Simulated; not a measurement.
# NaHf4S: a trial structure relaxed, part 2 of 3

The task: take a trial cell of NaHf4S to zero force and stress.

DFT PBE, scalar-relativistic, plane waves, PAW. The steps go on from the part before.

**3. Coarse relaxation**

input.yaml reads:

```yaml
crystal:
  lattice:
    - [0.0, 4.01444335, 4.01444335]
    - [4.01444335, 0.0, 4.01444335]
    - [4.01444335, 4.01444335, 0.0]
  atoms:
    - { symbol: Na, position: [0.0, 0.0, 0.0] }
    - { symbol: Hf, position: [0.874697, 0.375101, 0.375101] }
    - { symbol: Hf, position: [0.375101, 0.375101, 0.375101] }
    - { symbol: Hf, position: [0.375101, 0.874697, 0.375101] }
    - { symbol: Hf, position: [0.375101, 0.375101, 0.874697] }
    - { symbol: S, position: [0.75, 0.75, 0.75] }
basis:
  ecutwfc: 420
kpoints:
  mp_grid: { grid: [4, 4, 4] }
hamiltonian:
  xc: pbe
scf:
  occupations: { method: gaussian, width: 0.1 }
  lower_state_search: "off"
output:
  forces: true
  stress: true
  eigenvalues: true
relax:
  adjacent_minimum: "off"
  f_tol: 0.04
  max_steps: 70
  cell: { stress_tol: 0.4 }
```

On the command line:

```
dft run input.yaml --threads 1 --pin off --max-ram 2048MiB --backend cpu --events-out ev --progress --plain --runs-dir out
```

The program printed:

```text
Warning: RAYON_NUM_THREADS=1 ignored (pool sized by the plan → 1); use --threads N
Engine: dft, aarch64-unknown-linux-gnu
Pseudopotentials: kind: paw
Pseudopotential: Na, paw, valence charge 9, recommended cutoff 420 eV (normal), Na.paw
Pseudopotential: Hf, paw, valence charge 26, recommended cutoff 420 eV (normal), Hf.paw
Pseudopotential: S, paw, valence charge 6, recommended cutoff 420 eV (normal), S.paw
Functional definition: PBE
  parameter kappa = 0.804
  parameter beta = 0.06672455060314922
  exchange = pbe_x(kappa = kappa, mu = beta*pi^2/3)
  correlation = pbe_c(beta = beta)
Crystal: 6 atoms, lattice volume = 129.392 Å³
Basis set: ecut = 420 eV, 2637 PW (Γ), exchange–correlation on 80×80×80 points (8 copies of the dense FFT grid, shifted against one another)
Bands: 72, of which v1, the nominal top of the filled ones, is band 60 counted from 1 (59 counted from 0)
Symmetry: 24 space group operations
Space group: F-43m (ITA 216), of the structure as read, at distance tolerance 5.1e-5 Å
k-points: 8 of 64 (time reversal used)
Non-local potential: Na, projectors of the file, l = 0: 3, l = 1: 2, l = 2: 1
Non-local potential: Hf, projectors of the file, l = 0: 3, l = 1: 2, l = 2: 2, l = 3: 3
Non-local potential: S, projectors of the file, l = 0: 2, l = 1: 2, l = 2: 2
PAW form: soft (Blöchl's): semilocal exchange-correlation on the pseudo side does not see the compensation charge
PAW one-centre angular grid: Na, 110 points (default); XC on 64 Gauss nodes
PAW one-centre angular grid: Hf, 590 points (default); XC on 64 Gauss nodes
PAW one-centre angular grid: S, 110 points (default); XC on 64 Gauss nodes
Initial density: superposition of atomic densities (neutral atoms: chi_scale 0, normalization atom), corrected by the library's trained network
Initial wavefunctions: pseudopotential atomic-orbital guess
Functional: x = pbe(κ = 0.804, μ = 0.2195149727645171), c = pbe(β = 0.06672455060314922)
SCF iter   1: F=—  HF=-65268.918733 eV  |F-HF|=—  |Δ(HF+E_count)|=         —  Δρ=5.98e-3  dr2=6.51e-2  ethr=1.77e-3  ⟨swp⟩=5.1  Hψ=1721  notcnv=0  defer=1
preconditioner: auto → Kerker (q_TF=auto, 2.690 Å⁻¹)  [metal: Δε(μ)=0.025 eV  Ē_g=16.842 eV  σ=0.100 eV  W_gap=0.14  n_scr=50 (ndim 8)  ℏωp=34.1 eV  f_vac=0.000  D(μ)=10.94/eV (n_scr^D=136)]
SCF iter   2: F=—  HF=-65268.907416 eV  |F-HF|=—  |Δ(HF+E_count)|=   1.13e-2  Δρ=3.78e-3  dr2=2.93e-2  ethr=5.47e-5  ⟨swp⟩=1.5  Hψ=670  notcnv=0  defer=3
SCF iter   3: F=—  HF=-65268.901599 eV  |F-HF|=—  |Δ(HF+E_count)|=   5.82e-3  Δρ=7.56e-4  dr2=1.87e-3  ethr=2.47e-5  ⟨swp⟩=2.1  Hψ=674  notcnv=0  defer=3
SCF iter   4: F=—  HF=-65268.901101 eV  |F-HF|=—  |Δ(HF+E_count)|=   4.98e-4  Δρ=3.50e-4  dr2=3.33e-4  ethr=1.57e-6  ⟨swp⟩=2.1  Hψ=909  notcnv=0  defer=3
SCF iter   5: F=—  HF=-65268.901024 eV  |F-HF|=—  |Δ(HF+E_count)|=   7.72e-5  Δρ=2.28e-4  dr2=9.73e-5  ethr=2.80e-7  ⟨swp⟩=2.2  Hψ=1019  notcnv=0  defer=3
SCF iter   6: F=—  HF=-65268.901006 eV  |F-HF|=—  |Δ(HF+E_count)|=   1.82e-5  Δρ=1.06e-4  dr2=2.22e-5  ethr=8.17e-8  ⟨swp⟩=2.2  Hψ=1001  notcnv=0  defer=3
SCF iter   7: F=—  HF=-65268.901014 eV  |F-HF|=—  |Δ(HF+E_count)|=   8.30e-6  Δρ=4.30e-5  dr2=2.15e-6  ethr=1.86e-8  ⟨swp⟩=2.1  Hψ=996  notcnv=0  defer=3
SCF iter   8: F=—  HF=-65268.901014 eV  |F-HF|=—  |Δ(HF+E_count)|=   1.48e-7  Δρ=1.25e-5  dr2=1.57e-7  ethr=1.81e-9  ⟨swp⟩=2.2  Hψ=990  notcnv=0  defer=3
SCF iter   9: F=-65268.901014 eV  HF=-65268.901014 eV  |F-HF|=8.59e-10  |Δ(HF+E_count)|=   5.21e-8  Δρ=3.19e-6  dr2=1.18e-8  ethr=8.40e-11  ⟨swp⟩=8.9  Hψ=2410  notcnv=0
SCF 1 converged in 9 iterations: F = -65268.901014 eV  dr2 = 1.18e-8
relax step   1: F+E_penalty+E_count = -65268.90101375 eV  Δ(F+E_penalty+E_count) = +0.000e0 eV  max|allowed force component| = 3.279e-1 eV/Å  Δτ_max = 0.0000 Å  P = +7.790 GPa  Ω = 129.392 Å³  (9 SCF iters, dr2 threshold 1.00e-7 eV, accepted)
Crystal: 6 atoms, lattice volume = 148.811 Å³
Basis set: ecut = 420 eV, 2891 PW (Γ), exchange–correlation on 80×80×80 points (8 copies of the dense FFT grid, shifted against one another)
Initial density: handed on by an earlier stage of this run
Initial wavefunctions: those handed on with the density
iter 1 solved again at ethr=1.94e-3 eV; its pass at ethr=3.10e-3 eV (dr2=2.31e0 eV) is discarded
SCF iter   1: F=—  HF=-65269.691810 eV  |F-HF|=—  |Δ(HF+E_count)|=         —  Δρ=2.13e-2  dr2=2.31e0  ethr=1.94e-3  ⟨swp⟩=1.0  Hψ=3086  notcnv=0
preconditioner: auto → Kerker (q_TF=auto, 2.629 Å⁻¹)  [metal: Δε(μ)=0.036 eV  Ē_g=16.690 eV  σ=0.100 eV  W_gap=0.20  n_scr=58 (ndim 8)  ℏωp=31.8 eV  f_vac=0.004  D(μ)=15.25/eV (n_scr^D=180)]
SCF iter   2: F=—  HF=-65269.348445 eV  |F-HF|=—  |Δ(HF+E_count)|=   3.43e-1  Δρ=1.02e-2  dr2=5.94e-1  ethr=1.94e-3  ⟨swp⟩=2.0  Hψ=650  notcnv=0
SCF iter   3: F=—  HF=-65269.243436 eV  |F-HF|=—  |Δ(HF+E_count)|=   1.05e-1  Δρ=3.10e-3  dr2=2.25e-2  ethr=4.99e-4  ⟨swp⟩=2.0  Hψ=797  notcnv=0  defer=30
SCF iter   4: F=—  HF=-65269.244905 eV  |F-HF|=—  |Δ(HF+E_count)|=   1.47e-3  Δρ=1.76e-3  dr2=5.86e-3  ethr=1.89e-5  ⟨swp⟩=2.0  Hψ=1012  notcnv=0  defer=30
SCF iter   5: F=—  HF=-65269.238201 eV  |F-HF|=—  |Δ(HF+E_count)|=   6.70e-3  Δρ=8.05e-4  dr2=2.91e-3  ethr=4.93e-6  ⟨swp⟩=2.6  Hψ=1179  notcnv=0  defer=30
SCF iter   6: F=—  HF=-65269.238065 eV  |F-HF|=—  |Δ(HF+E_count)|=   1.35e-4  Δρ=5.15e-4  dr2=1.06e-3  ethr=2.45e-6  ⟨swp⟩=2.0  Hψ=630  notcnv=0  defer=30
SCF iter   7: F=—  HF=-65269.237925 eV  |F-HF|=—  |Δ(HF+E_count)|=   1.41e-4  Δρ=1.32e-4  dr2=5.52e-5  ethr=8.89e-7  ⟨swp⟩=2.0  Hψ=826  notcnv=0  defer=30
SCF iter   8: F=—  HF=-65269.237873 eV  |F-HF|=—  |Δ(HF+E_count)|=   5.16e-5  Δρ=4.41e-5  dr2=7.13e-6  ethr=4.64e-8  ⟨swp⟩=2.0  Hψ=671  notcnv=0  defer=30
SCF iter   9: F=-65269.237873 eV  HF=-65269.237873 eV  |F-HF|=1.65e-7  |Δ(HF+E_count)|=   6.69e-9  Δρ=6.72e-6  dr2=6.56e-8  ethr=5.04e-10  ⟨swp⟩=9.9  Hψ=3188  notcnv=0
SCF 2 converged in 9 iterations: F = -65269.237873 eV  dr2 = 6.56e-8
relax step   2: F+E_penalty+E_count = -65269.23787315 eV  Δ(F+E_penalty+E_count) = -3.369e-1 eV  max|allowed force component| = 3.849e-1 eV/Å  Δτ_max = 0.0537 Å  P = -0.786 GPa  Ω = 148.811 Å³  energy of the carried Pulay correction = -3.283e-3 eV  (9 SCF iters, dr2 threshold 6.00e-7 eV, accepted)
Crystal: 6 atoms, lattice volume = 146.360 Å³
Basis set: ecut = 420 eV, 2837 PW (Γ), exchange–correlation on 80×80×80 points (8 copies of the dense FFT grid, shifted against one another)
iter 1 solved again at ethr=1.16e-4 eV; its pass at ethr=3.10e-3 eV (dr2=1.38e-1 eV) is discarded
SCF iter   1: F=—  HF=-65269.319339 eV  |F-HF|=—  |Δ(HF+E_count)|=         —  Δρ=5.68e-3  dr2=1.40e-1  ethr=1.16e-4  ⟨swp⟩=1.2  Hψ=2492  notcnv=0
preconditioner: auto → Kerker (q_TF=auto, 2.636 Å⁻¹)  [metal: Δε(μ)=0.024 eV  Ē_g=16.711 eV  σ=0.100 eV  W_gap=0.13  n_scr=58 (ndim 8)  ℏωp=32.0 eV  f_vac=0.000  D(μ)=13.83/eV (n_scr^D=168)]
SCF iter   2: F=—  HF=-65269.298683 eV  |F-HF|=—  |Δ(HF+E_count)|=   2.07e-2  Δρ=3.03e-3  dr2=4.27e-2  ethr=1.16e-4  ⟨swp⟩=1.0  Hψ=576  notcnv=0
SCF iter   3: F=—  HF=-65269.290450 eV  |F-HF|=—  |Δ(HF+E_count)|=   8.23e-3  Δρ=3.68e-4  dr2=2.73e-4  ethr=3.59e-5  ⟨swp⟩=2.0  Hψ=665  notcnv=0
SCF iter   4: F=—  HF=-65269.290320 eV  |F-HF|=—  |Δ(HF+E_count)|=   1.30e-4  Δρ=2.66e-4  dr2=1.58e-4  ethr=2.30e-7  ⟨swp⟩=3.1  Hψ=1331  notcnv=0
SCF iter   5: F=—  HF=-65269.290186 eV  |F-HF|=—  |Δ(HF+E_count)|=   1.35e-4  Δρ=1.39e-4  dr2=5.05e-5  ethr=1.33e-7  ⟨swp⟩=2.2  Hψ=1043  notcnv=0
SCF iter   6: F=—  HF=-65269.290176 eV  |F-HF|=—  |Δ(HF+E_count)|=   9.50e-6  Δρ=3.82e-5  dr2=5.52e-6  ethr=4.24e-8  ⟨swp⟩=2.0  Hψ=917  notcnv=0
SCF iter   7: F=-65269.290175 eV  HF=-65269.290175 eV  |F-HF|=2.58e-7  |Δ(HF+E_count)|=   6.05e-7  Δρ=1.55e-5  dr2=5.63e-7  ethr=5.04e-10  ⟨swp⟩=4.4  Hψ=2686  notcnv=0
SCF 3 converged in 7 iterations: F = -65269.290175 eV  dr2 = 5.63e-7
relax step   3: F+E_penalty+E_count = -65269.29017519 eV  Δ(F+E_penalty+E_count) = -5.230e-2 eV  max|allowed force component| = 9.848e-2 eV/Å  Δτ_max = 0.0254 Å  P = -0.101 GPa  Ω = 146.360 Å³  energy of the carried Pulay correction = -2.894e-3 eV  (7 SCF iters, dr2 threshold 6.00e-7 eV, accepted)
Crystal: 6 atoms, lattice volume = 145.896 Å³
Basis set: ecut = 420 eV, 2741 PW (Γ), exchange–correlation on 80×80×80 points (8 copies of the dense FFT grid, shifted against one another)
iter 1 solved again at ethr=1.28e-5 eV; its pass at ethr=3.10e-3 eV (dr2=1.52e-2 eV) is discarded
SCF iter   1: F=—  HF=-65269.296482 eV  |F-HF|=—  |Δ(HF+E_count)|=         —  Δρ=1.86e-3  dr2=1.50e-2  ethr=1.28e-5  ⟨swp⟩=1.0  Hψ=1908  notcnv=0
preconditioner: auto → Kerker (q_TF=auto, 2.637 Å⁻¹)  [metal: Δε(μ)=0.029 eV  Ē_g=16.714 eV  σ=0.100 eV  W_gap=0.16  n_scr=58 (ndim 8)  ℏωp=32.1 eV  f_vac=0.000  D(μ)=14.14/eV (n_scr^D=168)]
SCF iter   2: F=—  HF=-65269.294282 eV  |F-HF|=—  |Δ(HF+E_count)|=   2.20e-3  Δρ=1.01e-3  dr2=4.88e-3  ethr=1.26e-5  ⟨swp⟩=1.0  Hψ=576  notcnv=0
SCF iter   3: F=—  HF=-65269.293677 eV  |F-HF|=—  |Δ(HF+E_count)|=   6.05e-4  Δρ=2.85e-4  dr2=1.42e-4  ethr=4.10e-6  ⟨swp⟩=2.0  Hψ=919  notcnv=0
SCF iter   4: F=—  HF=-65269.293260 eV  |F-HF|=—  |Δ(HF+E_count)|=   4.17e-4  Δρ=9.75e-5  dr2=1.43e-5  ethr=1.19e-7  ⟨swp⟩=2.9  Hψ=1262  notcnv=0
SCF iter   5: F=—  HF=-65269.293232 eV  |F-HF|=—  |Δ(HF+E_count)|=   2.79e-5  Δρ=5.66e-5  dr2=6.21e-6  ethr=1.21e-8  ⟨swp⟩=3.1  Hψ=1221  notcnv=0
SCF iter   6: F=—  HF=-65269.293227 eV  |F-HF|=—  |Δ(HF+E_count)|=   4.61e-6  Δρ=1.71e-5  dr2=9.01e-7  ethr=5.22e-9  ⟨swp⟩=2.0  Hψ=1056  notcnv=0
SCF iter   7: F=-65269.293227 eV  HF=-65269.293227 eV  |F-HF|=1.43e-7  |Δ(HF+E_count)|=   2.01e-7  Δρ=7.88e-6  dr2=2.24e-7  ethr=5.04e-10  ⟨swp⟩=4.4  Hψ=2104  notcnv=0
SCF 4 converged in 7 iterations: F = -65269.293227 eV  dr2 = 2.24e-7
relax step   4: F+E_penalty+E_count = -65269.29322697 eV  Δ(F+E_penalty+E_count) = -3.052e-3 eV  max|allowed force component| = 3.772e-3 eV/Å  Δτ_max = 0.0084 Å  P = +0.046 GPa  Ω = 145.896 Å³  energy of the carried Pulay correction = -2.819e-3 eV  (7 SCF iters, dr2 threshold 6.00e-7 eV, accepted)
Initial wavefunctions: pseudopotential atomic-orbital guess (no wavefunctions were taken with the density)
iter 1 solved again at ethr=1.18e-8 eV; its pass at ethr=3.10e-3 eV (dr2=1.40e-5 eV) is discarded
SCF iter   1: F=—  HF=-65269.294949 eV  |F-HF|=—  |Δ(HF+E_count)|=         —  Δρ=3.38e-4  dr2=9.04e-6  ethr=1.18e-8  ⟨swp⟩=4.1  Hψ=3877  notcnv=0
preconditioner: auto → Kerker (q_TF=auto, 2.637 Å⁻¹)  [metal: Δε(μ)=0.032 eV  Ē_g=16.715 eV  σ=0.100 eV  W_gap=0.18  n_scr=58 (ndim 8)  ℏωp=32.1 eV  f_vac=0.000  D(μ)=14.55/eV (n_scr^D=168)]
SCF iter   2: F=—  HF=-65269.295668 eV  |F-HF|=—  |Δ(HF+E_count)|=   7.19e-4  Δρ=1.74e-4  dr2=3.37e-6  ethr=7.60e-9  ⟨swp⟩=2.0  Hψ=1056  notcnv=0
SCF iter   3: F=—  HF=-65269.295847 eV  |F-HF|=—  |Δ(HF+E_count)|=   1.79e-4  Δρ=9.82e-5  dr2=8.45e-7  ethr=2.83e-9  ⟨swp⟩=2.0  Hψ=921  notcnv=0
SCF iter   4: F=—  HF=-65269.295919 eV  |F-HF|=—  |Δ(HF+E_count)|=   7.26e-5  Δρ=3.63e-5  dr2=1.36e-7  ethr=7.10e-10  ⟨swp⟩=2.0  Hψ=1025  notcnv=0
SCF iter   5: F=—  HF=-65269.295930 eV  |F-HF|=—  |Δ(HF+E_count)|=   1.10e-5  Δρ=7.35e-6  dr2=1.07e-8  ethr=1.14e-10  ⟨swp⟩=2.0  Hψ=1032  notcnv=0
SCF iter   6: F=-65269.295931 eV  HF=-65269.295931 eV  |F-HF|=3.72e-9  |Δ(HF+E_count)|=   4.37e-7  Δρ=8.94e-7  dr2=9.80e-10  ethr=3.23e-12  ⟨swp⟩=5.1  Hψ=2163  notcnv=0
SCF 5 converged in 6 iterations: F = -65269.295931 eV  dr2 = 9.80e-10
relax step   5: F+E_penalty+E_count = -65269.29593089 eV  Δ(F+E_penalty+E_count) = -2.704e-3 eV  max|allowed force component| = 4.348e-3 eV/Å  Δτ_max = 0.0000 Å  P = +0.048 GPa  Ω = 145.896 Å³  stress off target by 4.76e-2 GPa  SCF on the basis re-selected at this cell (its energy is not comparable with the rows above)  (6 SCF iters)
basis re-selected at this cell: Δ(F+E_penalty+E_count) = -2.704e-3 eV, ΔP = +0.002 GPa vs the last step (what re-selecting the basis moved, of the pressure what is left beyond the Pulay correction that the steps carried, after the strain that the cell walked since its last selection, with what the two solves' SCF thresholds leave and, on support functions, any second-order correction that the steps lacked; it is no measure of the basis error at this ecutwfc). This SCF's stress stands 4.76e-2 GPa from its target on what of the cell is left free (relax.cell.stress_tol is 4.00e-1 GPa) and its largest allowed force component is 4.35e-3 eV/Å (relax.f_tol is 4.00e-2 eV/Å): within both
SCF converged after 6 iterations
Free energy (F): -65269.295931 eV
Harris-Foulkes:  -65269.295931 eV  (|F-HF|=3.72e-9)
Internal energy: -65269.223210 eV  (E = F + TS)
E sigma→0 (E₀):  -65269.259570 eV
Entropy (-TS):   -0.072721 eV (-12.120 meV/atom)
Fermi energy:    13.373272 eV
--- Per-component energies (eV) ---
  E_band       = -619.224147
  E_kinetic    = 1928.314642
  E_local      = -27705.484392  (includes V_loc(G=0)·N_el)
  E_nonlocal   = -4832.314869
  E_hartree    = 12775.398578
  E_xc         = -1334.755885
  E_vxc        = -1199.820087  (∫ρ·V_xc dr)
  E_paw        = -28575.665234  (= ΣΔE_a)
  E_vpaw       = 5639.284665  (= ΣTr[D̂ρ^β])
  E_aug_tail   = 0.000002  (compensation charges beyond the density's cutoff)
  E_ewald      = -17524.716052
  E_smearing   = -0.072721  (= −TS)
  E_closure    = -0.000000  (closes the sum)
  Σ components = -65269.295931   (vs F -65269.295931, Δ=0.00e0)
--- Forces (eV/Å), atoms counted from 1 ---
  atom   1  Na    -0.00000000    -0.00000000    -0.00000000
  atom   2  Hf    -0.00434769     0.00434769     0.00434769
  atom   3  Hf    -0.00434769    -0.00434769    -0.00434769
  atom   4  Hf     0.00434769    -0.00434769     0.00434769
  atom   5  Hf     0.00434769     0.00434769    -0.00434769
  atom   6  S      0.00000000    -0.00000000    -0.00000000
  max |Σ_I F_I| component: 8.33e-17 eV/Å
--- Stress (GPa, compression-positive) ---
        0.047560      -0.000000       0.000000
       -0.000000       0.047560       0.000000
        0.000000       0.000000       0.047560
  P = ⅓ Tr σ = 0.0476 GPa (0.476 kbar)
--- Band table (eV; the first three rows and the last of 8) ---
  k-point 0: bands = ["-48.6338", "-48.5344", "-48.5344", "-48.5344", "-37.9975", "-17.9842", "-17.6061", "-17.6061", "-17.6061", "-17.4852", "-17.4852", "-17.0515", "-17.0515", "-17.0515", "-16.7134", "-16.7134", "-16.7134", "-9.9322", "-9.9322", "-9.9322", "0.7777", "1.3887", "1.3889", "1.3889", "1.3889", "1.3949", "1.3949", "1.3949", "1.4138", "1.4259", "1.4259", "1.4262", "1.4262", "1.4262", "1.4269", "1.4541", "1.4541", "1.4541", "1.4915", "1.4915", "1.4915", "1.4918", "1.4918", "1.5173", "1.5173", "1.5173", "1.5400", "1.5400", "1.5400", "7.7116", "9.7469", "9.7469", "9.7469", "10.9521", "11.0930", "11.0930", "11.0930", "12.9250", "12.9250", "13.3372", "13.3372", "13.3372", "16.0517", "16.8309", "16.8309", "16.9189", "16.9189", "16.9189", "17.1051", "17.1051", "17.1051", "17.2152"]
  k-point 1: bands = ["-48.6236", "-48.5447", "-48.5344", "-48.5344", "-37.9975", "-17.8856", "-17.5675", "-17.5675", "-17.5626", "-17.4494", "-17.4494", "-17.1141", "-17.1141", "-17.0515", "-16.8788", "-16.7318", "-16.7318", "-9.9326", "-9.9322", "-9.9322", "0.8151", "1.3869", "1.3889", "1.3889", "1.3921", "1.3965", "1.3968", "1.3968", "1.4115", "1.4247", "1.4303", "1.4303", "1.4331", "1.4331", "1.4341", "1.4516", "1.4587", "1.4587", "1.4822", "1.4822", "1.4907", "1.4910", "1.4910", "1.5050", "1.5168", "1.5168", "1.5261", "1.5261", "1.5400", "7.8918", "9.8247", "9.8282", "9.8282", "11.0560", "11.4085", "11.4085", "11.8255", "13.0210", "13.0210", "13.0509", "13.5815", "13.5815", "14.9208", "15.3313", "15.3313", "15.7868", "16.3694", "16.3694", "17.1036", "17.2744", "17.2744", "17.2833"]
  k-point 2: bands = ["-48.6097", "-48.5588", "-48.5344", "-48.5344", "-37.9975", "-17.7955", "-17.5456", "-17.5456", "-17.3964", "-17.3254", "-17.3254", "-17.2512", "-17.2512", "-17.1581", "-17.0514", "-16.7472", "-16.7472", "-9.9329", "-9.9321", "-9.9321", "0.8526", "1.3829", "1.3889", "1.3889", "1.3965", "1.3983", "1.3983", "1.3994", "1.4078", "1.4230", "1.4342", "1.4342", "1.4447", "1.4493", "1.4493", "1.4505", "1.4575", "1.4575", "1.4792", "1.4792", "1.4859", "1.4859", "1.4886", "1.4900", "1.5068", "1.5068", "1.5174", "1.5174", "1.5400", "8.0077", "9.9146", "9.9146", "10.1994", "11.3318", "11.7624", "11.7624", "12.3475", "13.2047", "13.2047", "13.2608", "13.6224", "14.2324", "14.2324", "14.2647", "14.2647", "14.5288", "15.6458", "15.6458", "16.9992", "17.1964", "17.1964", "17.2318"]
  k-point 7: bands = ["-48.5906", "-48.5780", "-48.5344", "-48.5344", "-37.9975", "-17.5827", "-17.5504", "-17.4933", "-17.4823", "-17.3318", "-17.3131", "-17.2801", "-17.2546", "-17.1320", "-17.1211", "-16.8123", "-16.8109", "-9.9326", "-9.9322", "-9.9322", "0.8720", "1.3879", "1.3891", "1.3898", "1.3902", "1.3998", "1.4010", "1.4021", "1.4034", "1.4324", "1.4341", "1.4459", "1.4462", "1.4476", "1.4492", "1.4584", "1.4616", "1.4690", "1.4695", "1.4696", "1.4734", "1.4875", "1.4885", "1.4888", "1.4943", "1.5160", "1.5160", "1.5161", "1.5161", "8.8505", "9.1679", "9.5004", "10.8954", "11.3900", "11.9023", "12.3050", "12.7911", "12.8635", "12.9969", "13.4276", "13.8633", "13.8735", "13.9564", "14.2011", "14.8879", "14.9731", "15.2031", "15.2058", "15.9274", "16.0685", "16.3929", "16.6201"]
--- Relaxed structure (4 steps of the walk, 4 accepted, 1 SCFs on fresh bases) ---
  F+E_penalty+E_count = -65269.29593089 eV   max|allowed force component| = 4.348e-3 eV/Å   (the final SCF, on the basis selected at the relaxed cell)
  cell:  # Å, volume = 145.8955 Å³
    - [-3.5158067026979576e-33, 4.178342154392051, 4.178342154392051]
    - [4.178342154392051, 3.694144723849303e-34, 4.178342154392051]
    - [4.178342154392051, 4.178342154392051, -7.260905146876216e-34]
  atoms:
    - { symbol: Na, position: [-1.5304269546489413e-18, -1.6204520696282862e-19, 1.4584068626654614e-18] }
    - { symbol: Hf, position: [0.8789842919732321, 0.37367190267558936, 0.37367190267558925] }
    - { symbol: Hf, position: [0.37367190267558936, 0.37367190267558936, 0.37367190267558936] }
    - { symbol: Hf, position: [0.37367190267558936, 0.8789842919732321, 0.37367190267558925] }
    - { symbol: Hf, position: [0.37367190267558936, 0.37367190267558936, 0.8789842919732321] }
    - { symbol: S, position: [0.7500000000000001, 0.7500000000000001, 0.7500000000000001] }
```

It took 76 s on 1 thread of Arm Neoverse N1, shared host; peak memory 0.47 GiB.

The steps of the relaxation:

```csv
step,E - E(step 1) (eV/cell),largest force component (eV/Å),pressure (GPa),volume (Å³)
1,0.0000,0.3279,7.79,129.39
2,-0.3369,0.3849,-0.79,148.81
3,-0.3892,0.0985,-0.10,146.36
4,-0.3922,0.0038,0.05,145.90
5,-0.3949,0.0043,0.05,145.90
```

Step 1 is the start. Step 5 repeats the geometry before it on a plane-wave basis chosen anew for that cell, so its energy need not be comparable with the rows above.

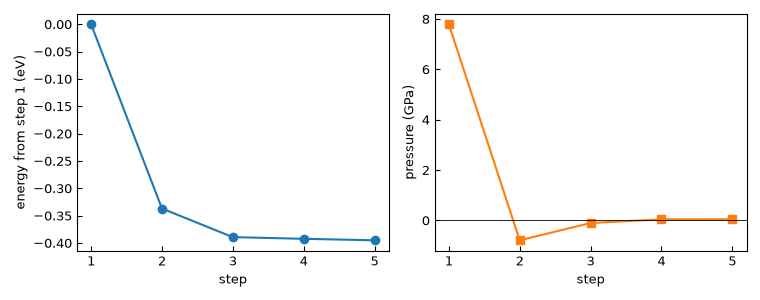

Energy and pressure along the relaxation.

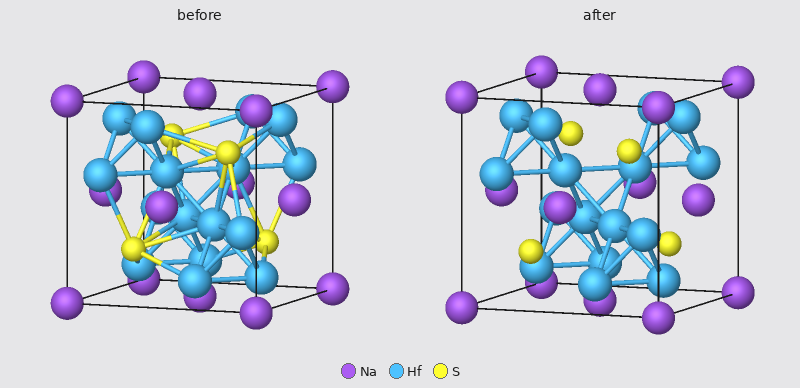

Before and after, at one scale.

Lengths and angles in the start's conventional setting:

|  | before | after | change |
| --- | --- | --- | --- |
| a (Å) | 8.029 | 8.357 | +4.1 % |
| b (Å) | 8.029 | 8.357 | +4.1 % |
| c (Å) | 8.029 | 8.357 | +4.1 % |
| volume (Å³/atom) | 21.57 | 24.32 | +12.8 % |
| shortest distance (Å) | 2.836 | 2.923 | +3.1 % |
| space group (0.01 Å) | F-43m | F-43m | same |

The run keeps the 24 symmetry operations of the start, so it could not have lowered the symmetry.

[end of part 2 of 3]
